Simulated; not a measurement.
# O_i in TiO₂: formation energy and charge states

An O interstitial, placed in a void with 4 neighbours (O_i) in TiO₂ (I4₁/amd), in a supercell of 96 atoms, by HSE06. Formation energies are given under O-rich conditions. The solid line is the lowest formation energy, dotted lines continue each charge state, and the slope is the charge.

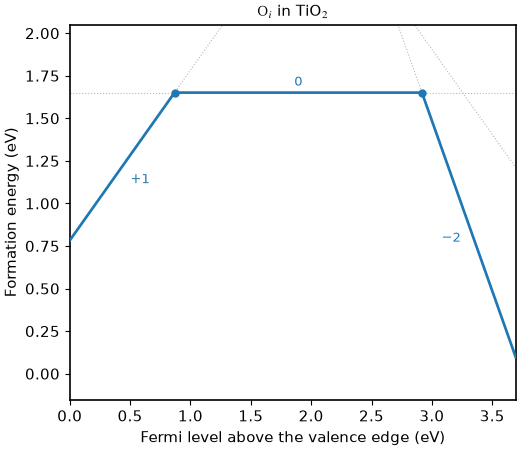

As the Fermi level rises through the gap, the lowest state goes +1 → 0 → −2. The transition levels are ε(+1/0) = 0.87 eV and ε(0/−2) = 2.92 eV above the valence edge. −1 is never the lowest state: the defect goes from 0 straight to −2, which is called negative-U behaviour.

```
charge state  formation energy at the valence edge (eV)  at the conduction edge (eV)
          +1                                       0.78                         4.48
           0                                       1.65                         1.65
          −1                                       4.91                         1.21
          −2                                       7.49                         0.10
```

Charge states from +1 to −2 were run. Only this site was run; in some charge states another one may be lower. The corrections for finite cell size reach 0.16 eV. The gap is 3.70 eV in HSE06. Compounds other than the host aren't considered in these limits.

Unless a measurement is named, the values are calculated.

Wall times in the study that this comes from, which may hold more runs than are used here, on shared hosts:

| run | level | formula | atoms | charge | k-mesh | cutoff | hardware | runs | wall time |
| --- | --- | --- | --- | --- | --- | --- | --- | --- | --- |
| relaxation of atoms | HSE06 | Ti32O65 | 97 | -2 to 0 | 1×1×1 | 420 eV | 1 × NVIDIA GB200 with 32 threads of Arm Neoverse V2 | 2 | 15 to 18 s each |
| relaxation of atoms | HSE06, spin-polarised | Ti32O65 | 97 | -2 to +1 | 1×1×1 | 420 eV | 1 × NVIDIA GB200 with 32 threads of Arm Neoverse V2 | 4 | 25 to 64 s each |
| relaxation of atoms | HSE06 | TiO2 | 24 | 0 | 2×2×1 | 420 eV | 1 × NVIDIA GB200 with 32 threads of Arm Neoverse V2 | 1 | 5.6 s |
| SCF, from a saved state | HSE06 | Ti32O65 | 97 | -2 to 0 | 1×1×1 | 420 eV | 1 × NVIDIA GB200 with 32 threads of Arm Neoverse V2 | 2 | 5.6 to 5.7 s each |
| SCF and fields at the nuclei, from a saved state | HSE06, spin-polarised | Ti32O65 | 97 | -2 to +1 | 1×1×1 | 420 eV | 1 × NVIDIA GB200 with 32 threads of Arm Neoverse V2 | 4 | 14 to 22 s each |
| SCF and bands | HSE06 | TiO2 | 24 | 0 | 2×2×1 | 420 eV | 1 × NVIDIA GB200 with 32 threads of Arm Neoverse V2 | 1 | 1.9 min |
| place-levels (post-processing) | HSE06 | Ti32O65 | 97 | 0 | – | – | 32 threads of Arm Neoverse V2 | 1 | 0.41 s |

Each time is that of one step. Some steps read the files of earlier runs, which need not all be listed here.
